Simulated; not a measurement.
# Structure of TiTe₂

TiTe₂ (space group P3̄m1, No. 164), a = 3.721 Å and c = 6.437 Å. The picture shows the structure after relaxing cell and atoms with PBE with D4 dispersion.

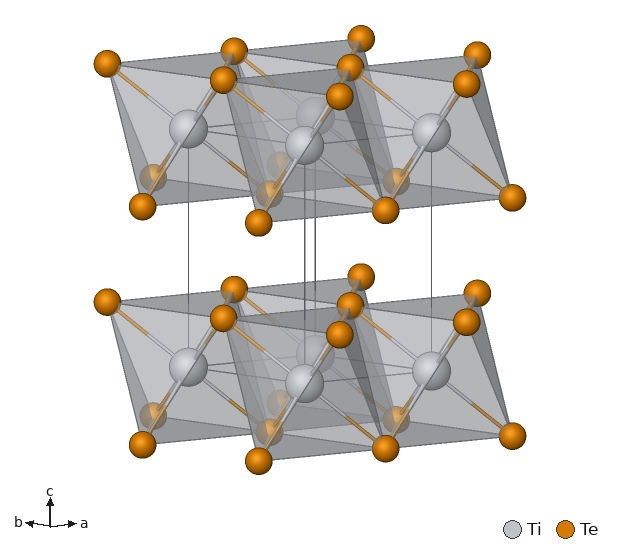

The Ti atoms sit inside the shaded polyhedra. Thin lines mark the conventional cell. Atoms beyond the cell are drawn where they complete the neighbours of those inside.

Each Ti has six Te neighbours, 2.75 Å away, at the corners of an octahedron. The TiTe₆ octahedra share edges with one another. Each Te is bound to three Ti. The bonds drawn link the atoms into layers; none run from one layer to the next.

With 1 formula unit in a cell of 77.2 Å³ the density is 6.52 g/cm³.

The run (cell relaxation, PBE+D4, TiTe2, 3 atoms, k-mesh 12×12×6, cutoff 420 eV) took 34 s on 2 threads of Intel Xeon at 2.30GHz, shared host.
